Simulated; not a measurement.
## Zn_Na (+1) in a 40-atom cell of Na3ScF6 (P2_1/c)

Wanted: the geometry of Zn_Na at charge +1 in Na3ScF6 (P2_1/c), and the states that it brings. We take a cell of 40 host atoms with 1 Na taken out and 1 Zn put in.

Main program and level: unnamed code; plane-wave PAW DFT, PBEsol; relaxation and single points of a defect supercell at fixed charge in a uniform background.

**1. The structure**

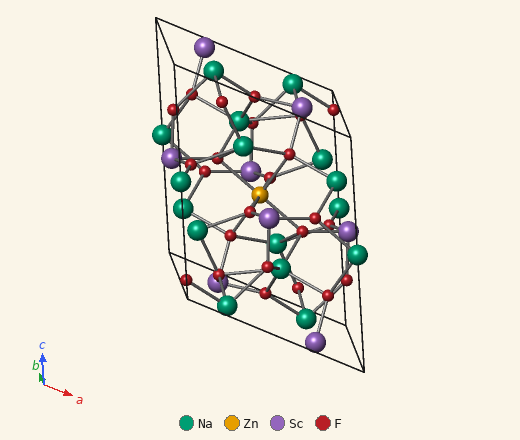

The cell as given, slightly off an axis (sodium teal, zinc orange, scandium purple, fluorine red). Some periodic images of atoms are drawn too.

The cell holds 40 atoms: 11 Na, 1 Zn, 4 Sc and 24 F. Its edges and angles: a = 8.052 Å, b = 8.052 Å, c = 9.760 Å, α = 67.3°, β = 112.7°, γ = 87.6°. It derives from Na3ScF6 (space group P2_1/c). Nearest the centre at fractional (0.250, 0.750, 0.500): Zn11 at 0.00 Å, F29 at 2.22 Å, F25 at 2.22 Å, F21 at 2.31 Å, F17 at 2.31 Å, F37 at 2.34 Å, F33 at 2.34 Å, Na1 at 3.23 Å. The cell carries charge +1.

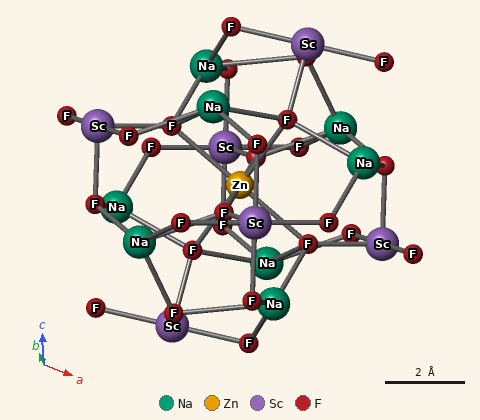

The atoms within 5 Å of the centre.

Screening for the image-charge correction: ε∞ = (2.08, 2.06, 2.07), ε0 = principal values (7.46, 8.00, 100.94), from a response run on this crystal (DFPT, PBEsol) at that run's own cell.

The cell's shortest repeat is 8.1 Å.

**2. Relaxation, PBEsol**

Each atom starts 0.05 Å or so off its site in a random direction: a symmetric start keeps its symmetry, and would miss off-centre moves and Jahn–Teller distortions. Forces are taken at one point at (¼, ¼, ¼). The cell holds 1 electron fewer than the neutral one, with a uniform background that keeps it neutral on the whole.

qp1.relax/input.yaml reads:

```yaml
crystal:
  lattice:
    - [5.57459102, 5.81003936, -0.01114728]
    - [-5.57459102, 5.81003936, 0.01114728]
    - [-5.4275409, 0.0, 8.11205452]
  atoms:
    - { symbol: Na, position: [0.36093402, 0.08357799, 0.26075631] }
    - { symbol: Na, position: [0.86093402, 0.58357799, 0.26075631] }
    - { symbol: Na, position: [0.33357799, 0.61093402, 0.23924369] }
    - { symbol: Na, position: [0.83357799, 0.11093402, 0.23924369] }
    - { symbol: Na, position: [0.13906598, 0.41642201, 0.73924369] }
    - { symbol: Na, position: [0.63906598, 0.91642201, 0.73924369] }
    - { symbol: Na, position: [0.16642201, 0.88906598, 0.76075631] }
    - { symbol: Na, position: [0.66642201, 0.38906598, 0.76075631] }
    - { symbol: Na, position: [0.0, 0.5, 0.0] }
    - { symbol: Na, position: [0.5, 0.0, 0.0] }
    - { symbol: Na, position: [0.25, 0.75, 0.5] }
    - { symbol: Na, position: [0.75, 0.25, 0.5] }
    - { symbol: Sc, position: [0.25, 0.25, 0.5] }
    - { symbol: Sc, position: [0.75, 0.75, 0.5] }
    - { symbol: Sc, position: [0.0, 0.0, 0.0] }
    - { symbol: Sc, position: [0.5, 0.5, 0.0] }
    - { symbol: F, position: [0.01763132, 0.76652547, 0.58035389] }
    - { symbol: F, position: [0.51763132, 0.26652547, 0.58035389] }
    - { symbol: F, position: [0.01652547, 0.26763132, 0.91964611] }
    - { symbol: F, position: [0.51652547, 0.76763132, 0.91964611] }
    - { symbol: F, position: [0.48236868, 0.73347453, 0.41964611] }
    - { symbol: F, position: [0.98236868, 0.23347453, 0.41964611] }
    - { symbol: F, position: [0.48347453, 0.23236868, 0.08035389] }
    - { symbol: F, position: [0.98347453, 0.73236868, 0.08035389] }
    - { symbol: F, position: [0.16501587, 0.51372341, 0.44758645] }
    - { symbol: F, position: [0.66501587, 0.01372341, 0.44758645] }
    - { symbol: F, position: [0.26372341, 0.91501587, 0.05241355] }
    - { symbol: F, position: [0.76372341, 0.41501587, 0.05241355] }
    - { symbol: F, position: [0.33498413, 0.98627659, 0.55241355] }
    - { symbol: F, position: [0.83498413, 0.48627659, 0.55241355] }
    - { symbol: F, position: [0.23627659, 0.58498413, 0.94758645] }
    - { symbol: F, position: [0.73627659, 0.08498413, 0.94758645] }
    - { symbol: F, position: [0.41315378, 0.51765319, 0.77023545] }
    - { symbol: F, position: [0.91315378, 0.01765319, 0.77023545] }
    - { symbol: F, position: [0.26765319, 0.16315378, 0.72976455] }
    - { symbol: F, position: [0.76765319, 0.66315378, 0.72976455] }
    - { symbol: F, position: [0.08684622, 0.98234681, 0.22976455] }
    - { symbol: F, position: [0.58684622, 0.48234681, 0.22976455] }
    - { symbol: F, position: [0.23234681, 0.33684622, 0.27023545] }
    - { symbol: F, position: [0.73234681, 0.83684622, 0.27023545] }
  supercell: [1, 1, 1]
  defects: [{ substitution: { at: 10, symbol: Zn } }]
total_charge: 1
basis:
  ecutwfc: 420
  xc_grid: 2
hamiltonian:
  xc: pbesol
  pseudopotentials: { kind: paw, paw: { folder: soft_1 }, xc_functional: pbe }
kpoints:
  mp_grid: { grid: [1, 1, 1], shift: [0.25, 0.25, 0.25] }
scf:
  occupations: { method: fixed }
  max_iter: 60
output:
  forces: true
  charged_corrections:
    epsilon: [2.08, 2.06, 2.07]
    static_epsilon: [[12.38, 0.0, -20.88], [0.0, 8.0, 0.0], [-20.88, 0.0, 96.02]]
relax:
  f_tol: 0.02
  max_steps: 80
  random_displacement: { amplitude: 0.05, seed: 4781 }
checkpoint:
  write: "../qp1.relax.run"
  compress: false
  write_wavefunctions: true
  write_every: 100000
```

The run is started by

```console
$ dft run input.yaml --threads 8 --pin off --max-ram 15073MiB --backend cpu --events-out ev --progress --plain --runs-dir out
```

Numbers of over 12 decimals in the logs are rounded to 6 here.

Output:

```text
[... repeated set-up lines and file paths are left out, and long positions are rounded to six places ...]
Engine: dft, aarch64-unknown-linux-gnu
Pseudopotentials: kind: paw
Pseudopotential: Na, paw, valence charge 9, recommended cutoff 420 eV (normal), soft_1/Na.paw
Pseudopotential: Zn, paw, valence charge 12, recommended cutoff 420 eV (normal), soft_1/Zn.paw
Pseudopotential: Sc, paw, valence charge 11, recommended cutoff 420 eV (normal), soft_1/Sc.paw
Pseudopotential: F, paw, valence charge 7, recommended cutoff 420 eV (normal), soft_1/F.paw
Functional definition: PBEsol
  exchange = pbesol_x
  correlation = pbesol_c
Crystal: 40 atoms, lattice volume = 524.773 Å³
Basis set: ecut = 420 eV, 10279 PW (Γ), exchange–correlation on 108×108×144 points (8 copies of the dense FFT grid, shifted against one another)
Bands: 201, of which v1, the nominal top of the filled ones, is band 161 counted from 1 (160 counted from 0)
Symmetry: 1 space group operations
k-points: 1
Non-local potential: Na, projectors of the file, l = 0: 3, l = 1: 2, l = 2: 1
Non-local potential: Zn, projectors of the file, l = 0: 2, l = 1: 2, l = 2: 3, l = 3: 1
Non-local potential: Sc, projectors of the file, l = 0: 3, l = 1: 2, l = 2: 3, l = 3: 1
Non-local potential: F, projectors of the file, l = 0: 2, l = 1: 2, l = 2: 1
PAW form: soft (Blöchl's): semilocal exchange-correlation on the pseudo side does not see the compensation charge
PAW frozen core: Na, regenerated for the run's functional, and the local potential with it (the file was generated under x = pbe(κ = 0.804, μ = 0.219515), c = pbe(β = 0.066725))
PAW frozen core: Zn, regenerated for the run's functional, and the local potential with it (the file was generated under x = pbe(κ = 0.804, μ = 0.219515), c = pbe(β = 0.066725))
PAW frozen core: Sc, regenerated for the run's functional, and the local potential with it (the file was generated under x = pbe(κ = 0.804, μ = 0.219515), c = pbe(β = 0.066725))
PAW frozen core: F, regenerated for the run's functional, and the local potential with it (the file was generated under x = pbe(κ = 0.804, μ = 0.219515), c = pbe(β = 0.066725))
PAW one-centre angular grid: Na, 110 points (default); XC on 64 Gauss nodes
PAW one-centre angular grid: Zn, 590 points (default); XC on 64 Gauss nodes
PAW one-centre angular grid: Sc, 590 points (default); XC on 64 Gauss nodes
PAW one-centre angular grid: F, 110 points (default); XC on 64 Gauss nodes
Initial density: superposition of atomic densities (chi_scale 0.1, normalization cell, long waves kept (reshape's long-wave potential 0.10 eV rms))
Initial wavefunctions: pseudopotential atomic-orbital guess
Functional: x = pbesol(κ = 0.804, μ = 0.123457), c = pbesol(β = 0.046)
SCF iter   1: F=—  HF=-47277.345653 eV  |F-HF|=—  |Δ(HF+E_count)|=         —  Δρ=1.78e-1  dr2=1.35e2  ethr=3.10e-3  ⟨swp⟩=5.0  Hψ=563  notcnv=0  defer=36
preconditioner: auto → Resta (q_TF=auto, 2.515 Å⁻¹)  ε∞=4.3  [insulator: Δε(μ)=2.942 eV  Ē_g=12.729 eV  n_scr=130 (ndim 8)  ℏωp=23.0 eV  f_vac=0.001  ε∞_Penn≈4.3]
SCF iter   2: F=—  HF=-47241.969037 eV  |F-HF|=—  |Δ(HF+E_count)|=    3.54e1  Δρ=6.79e-2  dr2=1.88e1  ethr=3.10e-3  ⟨swp⟩=4.0  Hψ=464  notcnv=0  defer=38
SCF iter   3: F=—  HF=-47237.739249 eV  |F-HF|=—  |Δ(HF+E_count)|=    4.23e0  Δρ=2.62e-2  dr2=4.94e0  ethr=3.10e-3  ⟨swp⟩=2.0  Hψ=272  notcnv=0  defer=37
SCF iter   4: F=—  HF=-47236.241563 eV  |F-HF|=—  |Δ(HF+E_count)|=    1.50e0  Δρ=8.97e-3  dr2=5.82e-1  ethr=1.53e-3  ⟨swp⟩=2.0  Hψ=333  notcnv=0  defer=36
SCF iter   5: F=—  HF=-47236.130963 eV  |F-HF|=—  |Δ(HF+E_count)|=   1.11e-1  Δρ=3.67e-3  dr2=7.17e-2  ethr=1.81e-4  ⟨swp⟩=3.0  Hψ=353  notcnv=0  defer=36
SCF iter   6: F=—  HF=-47236.135716 eV  |F-HF|=—  |Δ(HF+E_count)|=   4.75e-3  Δρ=2.99e-3  dr2=2.87e-2  ethr=2.23e-5  ⟨swp⟩=3.0  Hψ=352  notcnv=0  defer=37
SCF iter   7: F=—  HF=-47236.129819 eV  |F-HF|=—  |Δ(HF+E_count)|=   5.90e-3  Δρ=7.36e-4  dr2=2.41e-3  ethr=8.91e-6  ⟨swp⟩=3.0  Hψ=301  notcnv=0  defer=38
SCF iter   8: F=—  HF=-47236.130789 eV  |F-HF|=—  |Δ(HF+E_count)|=   9.70e-4  Δρ=3.32e-4  dr2=4.95e-4  ethr=7.47e-7  ⟨swp⟩=2.0  Hψ=350  notcnv=0  defer=38
SCF iter   9: F=—  HF=-47236.130821 eV  |F-HF|=—  |Δ(HF+E_count)|=   3.19e-5  Δρ=1.99e-4  dr2=1.45e-4  ethr=1.54e-7  ⟨swp⟩=2.0  Hψ=300  notcnv=0  defer=38
SCF iter  10: F=—  HF=-47236.130800 eV  |F-HF|=—  |Δ(HF+E_count)|=   2.15e-5  Δρ=4.30e-5  dr2=1.45e-5  ethr=4.50e-8  ⟨swp⟩=2.0  Hψ=298  notcnv=0  defer=38
SCF iter  11: F=-47236.130803 eV  HF=-47236.130806 eV  |F-HF|=2.30e-6  |Δ(HF+E_count)|=   6.02e-6  Δρ=3.34e-5  dr2=5.02e-6  ethr=3.11e-9  ⟨swp⟩=4.0  Hψ=548  notcnv=0
SCF 1 converged in 11 iterations: F = -47236.130803 eV  dr2 = 5.02e-6
  greatest PAW one-centre occupation: 0.999 electrons in one spin orbital (limit 2), on the Na atom at site 8 (counted from 0), in its partial waves of l = 0
relax step   1: F+E_penalty+E_count = -47236.13080332 eV  Δ(F+E_penalty+E_count) = +0.000e0 eV  max|allowed force component| = 1.969e0 eV/Å  Δτ_max = 0.0000 Å  (11 SCF iters, dr2 threshold 1.00e-5 eV, accepted)
[... the SCF cycles and remarks between the steps are left out from here to the last step ...]
relax step   2: F+E_penalty+E_count = -47237.26975746 eV  Δ(F+E_penalty+E_count) = -1.139e0 eV  max|allowed force component| = 8.772e-1 eV/Å  Δτ_max = 0.1585 Å  (6 SCF iters, dr2 threshold 1.00e-4 eV, accepted)
relax step   3: F+E_penalty+E_count = -47237.61092915 eV  Δ(F+E_penalty+E_count) = -3.412e-1 eV  max|allowed force component| = 3.105e-1 eV/Å  Δτ_max = 0.1821 Å  (6 SCF iters, dr2 threshold 4.81e-5 eV, accepted)
relax step   4: F+E_penalty+E_count = -47237.69191254 eV  Δ(F+E_penalty+E_count) = -8.098e-2 eV  max|allowed force component| = 8.886e-2 eV/Å  Δτ_max = 0.1614 Å  (7 SCF iters, dr2 threshold 1.21e-5 eV, accepted)
relax step   5: F+E_penalty+E_count = -47237.70944537 eV  Δ(F+E_penalty+E_count) = -1.753e-2 eV  max|allowed force component| = 4.242e-2 eV/Å  Δτ_max = 0.0723 Å  (7 SCF iters, dr2 threshold 6.47e-7 eV, accepted)
SCF iter   1: F=—  HF=-47237.714274 eV  |F-HF|=—  |Δ(HF+E_count)|=         —  Δρ=1.58e-3  dr2=6.67e-3  ethr=3.08e-5  ⟨swp⟩=4.0  Hψ=347  notcnv=0  defer=38
SCF iter   2: F=—  HF=-47237.712324 eV  |F-HF|=—  |Δ(HF+E_count)|=   1.95e-3  Δρ=8.33e-4  dr2=1.98e-3  ethr=2.07e-6  ⟨swp⟩=1.0  Hψ=215  notcnv=0  defer=37
SCF iter   3: F=—  HF=-47237.711521 eV  |F-HF|=—  |Δ(HF+E_count)|=   8.03e-4  Δρ=1.63e-4  dr2=9.74e-5  ethr=6.16e-7  ⟨swp⟩=2.0  Hψ=324  notcnv=0  defer=35
SCF iter   4: F=—  HF=-47237.710694 eV  |F-HF|=—  |Δ(HF+E_count)|=   8.27e-4  Δρ=7.22e-5  dr2=1.89e-5  ethr=3.03e-8  ⟨swp⟩=2.0  Hψ=300  notcnv=0  defer=35
SCF iter   5: F=—  HF=-47237.710693 eV  |F-HF|=—  |Δ(HF+E_count)|=   1.33e-6  Δρ=1.81e-5  dr2=2.20e-6  ethr=5.88e-9  ⟨swp⟩=2.0  Hψ=297  notcnv=0  defer=35
SCF iter   6: F=—  HF=-47237.710693 eV  |F-HF|=—  |Δ(HF+E_count)|=   7.98e-7  Δρ=8.83e-6  dr2=3.20e-7  ethr=6.84e-10  ⟨swp⟩=2.0  Hψ=306  notcnv=0  defer=35
SCF iter   7: F=-47237.710693 eV  HF=-47237.710693 eV  |F-HF|=1.17e-8  |Δ(HF+E_count)|=   1.56e-8  Δρ=2.88e-6  dr2=3.57e-8  ethr=3.11e-11  ⟨swp⟩=4.0  Hψ=604  notcnv=0
SCF 6 converged in 7 iterations: F = -47237.710693 eV  dr2 = 3.57e-8
relax step   6: F+E_penalty+E_count = -47237.71069332 eV  Δ(F+E_penalty+E_count) = -1.248e-3 eV  max|allowed force component| = 5.971e-3 eV/Å  Δτ_max = 0.0165 Å  (7 SCF iters, accepted)
NSCF: frozen V_eff on 1 k-points
the band table was solved once a step of the walk had ended and its energy, with any forces and stress, was formed, with the checks that follow a solve (853 applications of the Hamiltonian). They found nothing against the state; [...]
SCF converged after 7 iterations
Free energy (F): -47237.710693 eV
Harris-Foulkes:  -47237.710693 eV  (|F-HF|=1.17e-8)
Internal energy: -47237.710693 eV  (E = F + TS)
E sigma→0 (E₀):  -47237.710693 eV
Fermi energy:    1.251564 eV
--- Per-component energies (eV) ---
  E_band       = -3964.748235
  E_kinetic    = 6954.754968
  E_local      = -34649.316060  (includes V_loc(G=0)·N_el)
  E_nonlocal   = 6549.918402
  E_hartree    = 12219.054032
  E_xc         = -2643.768913
  E_vxc        = -3344.791209  (∫ρ·V_xc dr)
  E_paw        = -13592.559624  (= ΣΔE_a)
  E_vpaw       = -3913.432643  (= ΣTr[D̂ρ^β])
  E_aug_tail   = 0.017289  (compensation charges beyond the density's cutoff)
  E_ewald      = -22078.744500
  E_core_change = 2.933713  (= ΣΔE_core)
  E_smearing   = -0.000000  (= −TS)
  E_closure    = -0.000000  (closes the sum)
  E_deformation_potential = 12.506858  (in the stress; not in F)
  Σ components = -47237.710693   (vs F -47237.710693, Δ=0.00e0)
--- Forces (eV/Å), atoms counted from 1 ---
  atom   1  Na    -0.00097321    -0.00073558    -0.00242066
  atom   2  Na     0.00038007     0.00080477    -0.00066513
  atom   3  Na     0.00048950    -0.00030918     0.00011986
  atom   4  Na     0.00049314     0.00060470    -0.00236552
  atom   5  Na     0.00112194     0.00016813     0.00225995
  atom   6  Na    -0.00041325    -0.00057223     0.00125700
  atom   7  Na    -0.00030094     0.00063372    -0.00006991
  atom   8  Na    -0.00031596    -0.00096359     0.00216359
  atom   9  Na     0.00073295    -0.00108694    -0.00040966
  atom  10  Na    -0.00077035     0.00113143     0.00014320
  atom  11  Zn     0.00083483    -0.00048344     0.00001103
  atom  12  Na    -0.00017433     0.00008437    -0.00009813
  atom  13  Sc    -0.00062342     0.00061658     0.00047355
  atom  14  Sc     0.00103660     0.00017515    -0.00005194
  atom  15  Sc     0.00006663    -0.00216569    -0.00412177
  atom  16  Sc     0.00031035     0.00233536     0.00409924
  atom  17  F     -0.00014403    -0.00024832     0.00197398
  atom  18  F     -0.00111065    -0.00124406    -0.00005861
  atom  19  F      0.00039504     0.00120035    -0.00102857
  atom  20  F      0.00000754     0.00071823    -0.00022759
  atom  21  F     -0.00045342    -0.00000868    -0.00163749
  atom  22  F      0.00148178     0.00159244     0.00022360
  atom  23  F     -0.00030899    -0.00129527     0.00091128
  atom  24  F     -0.00014080    -0.00087801    -0.00001052
  atom  25  F     -0.00027450     0.00127784    -0.00025162
  atom  26  F     -0.00088016    -0.00068240    -0.00016754
  atom  27  F      0.00305162     0.00241830    -0.00140563
  atom  28  F      0.00173176    -0.00053405     0.00145575
  atom  29  F      0.00012578    -0.00165263    -0.00034651
  atom  30  F      0.00030783     0.00081745     0.00031789
  atom  31  F     -0.00327069    -0.00239971     0.00135104
  atom  32  F     -0.00168089     0.00031320    -0.00145372
  atom  33  F     -0.00042927    -0.00093745    -0.00581111
  atom  34  F      0.00085572     0.00049878    -0.00392660
  atom  35  F      0.00054129     0.00081490    -0.00390934
  atom  36  F      0.00038139    -0.00155318    -0.00231137
  atom  37  F     -0.00009200     0.00098249     0.00597132
  atom  38  F     -0.00085773    -0.00033680     0.00383194
  atom  39  F     -0.00057052    -0.00082018     0.00386516
  atom  40  F     -0.00054891     0.00174347     0.00233084
  max |Σ_I F_I| component: 2.43e-5 eV/Å
--- Charged-cell corrections in eV (Makov–Payne, q = +1.000 e, ε = [[12.380, 0.000, -20.880], [0.000, 8.000, 0.000], [-20.880, 0.000, 96.020]]) ---
  F (periodic)     = -47237.710693  (uncorrected; the corrections below are reported, never added to it)
  E_corr1          = +0.136027  (monopole, q²α_M/2ε̄L, of the cell on which ε is isotropic)
  F Makov-Payne    = -47237.574667  (F + E_corr1; no measured alignment; for a localised charge, not one spread in a band: unchecked)
  no potential alignment in this run, which stands beside a crystal: run the host's input off dft write-host-input, and read the two finished runs by dft place-levels (neither reads a slab, a wire or a sheet, whose cell leaves a vacuum)
--- Band table (eV) ---
  k-point 0: bands = ["-45.7591", "-45.7587", "-45.6987", "-45.6984", [... 193 left out ...] "13.6215", "13.7318", "13.8537", "13.9088"]
--- Relaxed structure (6 steps of the walk, 6 accepted, 0 SCFs on fresh bases) ---
  F+E_penalty+E_count = -47237.71069332 eV   max|allowed force component| = 5.971e-3 eV/Å
  atoms:
    - { symbol: Na, position: [0.354030, 0.100674, 0.234521] }
    - { symbol: Na, position: [0.859614, 0.586141, 0.264477] }
    - { symbol: Na, position: [0.340682, 0.608736, 0.245918] }
    - { symbol: Na, position: [0.827068, 0.114275, 0.229234] }
    - { symbol: Na, position: [0.143446, 0.399960, 0.763377] }
    - { symbol: Na, position: [0.637791, 0.914413, 0.733381] }
    - { symbol: Na, position: [0.156709, 0.891842, 0.752021] }
    - { symbol: Na, position: [0.670400, 0.386315, 0.768702] }
    - { symbol: Na, position: [0.002964, 0.499061, 0.005631] }
    - { symbol: Na, position: [0.494511, 0.001517, -0.007702] }
    - { symbol: Zn, position: [0.248725, 0.750299, 0.498967] }
    - { symbol: Na, position: [0.748722, 0.250276, 0.498971] }
    - { symbol: Sc, position: [0.248714, 0.250275, 0.498965] }
    - { symbol: Sc, position: [0.748716, 0.750279, 0.498951] }
    - { symbol: Sc, position: [0.004219, -0.012752, 0.010315] }
    - { symbol: Sc, position: [0.493248, 0.513339, -0.012379] }
    - { symbol: F, position: [0.021168, 0.775645, 0.551021] }
    - { symbol: F, position: [0.519832, 0.246714, 0.591755] }
    - { symbol: F, position: [0.037899, 0.248194, 0.954220] }
    - { symbol: F, position: [0.510791, 0.777809, 0.910033] }
    - { symbol: F, position: [0.476291, 0.724923, 0.446889] }
    - { symbol: F, position: [0.977594, 0.253833, 0.406178] }
    - { symbol: F, position: [0.459613, 0.252381, 0.043719] }
    - { symbol: F, position: [0.986747, 0.722751, 0.087946] }
    - { symbol: F, position: [0.184351, 0.525617, 0.450177] }
    - { symbol: F, position: [0.662789, 0.014918, 0.441597] }
    - { symbol: F, position: [0.271040, 0.910575, 0.067958] }
    - { symbol: F, position: [0.748728, 0.418683, 0.029271] }
    - { symbol: F, position: [0.313134, 0.974927, 0.547799] }
    - { symbol: F, position: [0.834675, 0.485639, 0.556318] }
    - { symbol: F, position: [0.226409, 0.589993, 0.929928] }
    - { symbol: F, position: [0.748773, 0.081944, 0.968712] }
    - { symbol: F, position: [0.396947, 0.559055, 0.737964] }
    - { symbol: F, position: [0.915452, 0.018293, 0.778502] }
    - { symbol: F, position: [0.256560, 0.165492, 0.723441] }
    - { symbol: F, position: [0.788823, 0.667360, 0.732165] }
    - { symbol: F, position: [0.100565, 0.941529, 0.259971] }
    - { symbol: F, position: [0.581945, 0.482259, 0.219437] }
    - { symbol: F, position: [0.240864, 0.335065, 0.274488] }
    - { symbol: F, position: [0.708641, 0.833185, 0.265751] }
```

Elapsed: 27 s, on 8 threads of Arm Neoverse N1, shared host; peak memory 1 GiB; 3 min of CPU time.

(Continued in part 2 of 2.)

[Logs are printed without paths, hosts, clocks, repeated set-up lines and the standing remarks that a program may print on its own settings, such as how far it seeks lower states.]

[Hosts, paths, dates, database ids (printed as entryN), source tags and the programs' standing remarks are cut or masked in the printed files.]

[A defect's name tells the site on which it was built; relaxed atoms can leave that site.]

[For some hosts the program warned that the k-mesh of the response run may be too coarse for force constants and the static dielectric constant; such warnings are not shown here.]
